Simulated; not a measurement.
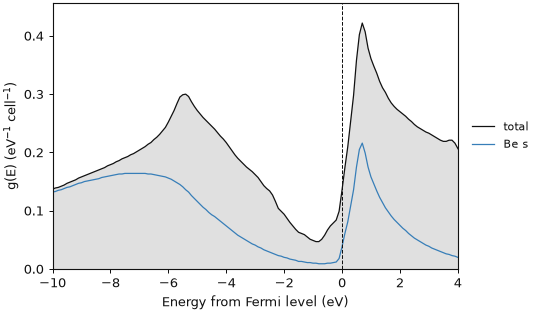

Density of states. Energies are counted from the Fermi level. The partial curves are projected on Löwdin-orthogonalised atomic shells; they sum to less than the total at higher energies, where shells that weren't projected contribute.

Calculation on Be, space group P-1, 1 atom in the cell, cell strained at random at fixed volume; a = 2.16 Å, b = 2.19 Å, c = 2.19 Å, α = 110.77°, β = 108.33°, γ = 110.15°.

Method: r2SCAN+rVV10, built-in PAW, no spin polarisation, no spin-orbit coupling, 11×11×11 k mesh in the self-consistent step, 500 eV cutoff, Fermi-Dirac smearing of 0.05 eV.

> What is the density of states at the Fermi level?

It is a metal. The density of states is about 0.14 per eV and cell at the Fermi level (mean within 0.1 eV) and changes fast nearby: within 0.3 eV it runs from 0.079 to 0.25 per eV and cell.

The density of states comes from the program's own step for it, whose mesh and broadening can differ from those of the self-consistent step. The PAW data sets were made with another functional. This isn't the form of Be at room conditions, which is hcp. The k mesh is thin for a density of states, so fine features aren't converged.

The run behind this took 21 s (wall time) on one thread of Arm Neoverse V1, with a peak memory of 0.4 GiB. Command: `dft run input.yaml --threads 1 --pin off --max-ram 2560MiB --backend cpu --events-out ev --progress --plain --runs-dir out`. The host was shared, and the program was a development build.
